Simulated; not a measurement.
# Counting the atoms in a cell of RbMgF₃

RbMgF₃, cubic, space group Pm3̄m (No. 221), a = 4.062 Å. The picture shows the structure after relaxing cell and atoms with PBEsol.

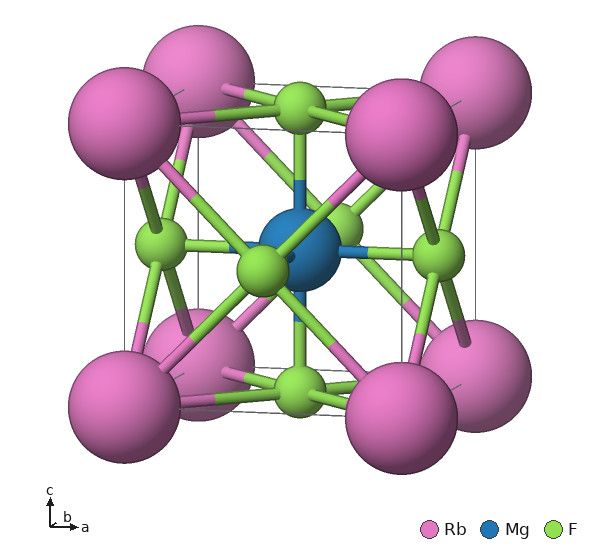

An atom on a face belongs half to this cell, one on an edge a quarter and one at a corner an eighth, since the neighbouring cells share it. That gives:

| element | place | drawn | share of each | atoms |
| --- | --- | --- | --- | --- |
| Rb | at a corner | 8 | 1/8 | 1 |
| Mg | inside | 1 | 1 | 1 |
| F | on a face | 6 | 1/2 | 3 |

So the cell holds 1 Rb, 1 Mg and 3 F, which is one formula unit of RbMgF₃.

Its volume is 67.02 Å³ and the atoms in it weigh 166.77 u, so the density is 166.77 × 1.6605 / 67.02 = 4.13 g/cm³.

Whether RbMgF₃ takes this structure at room conditions isn't tested here.

Measured cost: 1.8 s on 4 threads of Arm Neoverse V2, shared host (cell relaxation, PBEsol, RbMgF3, 5 atoms, k-mesh 7×7×7, cutoff 420 eV).
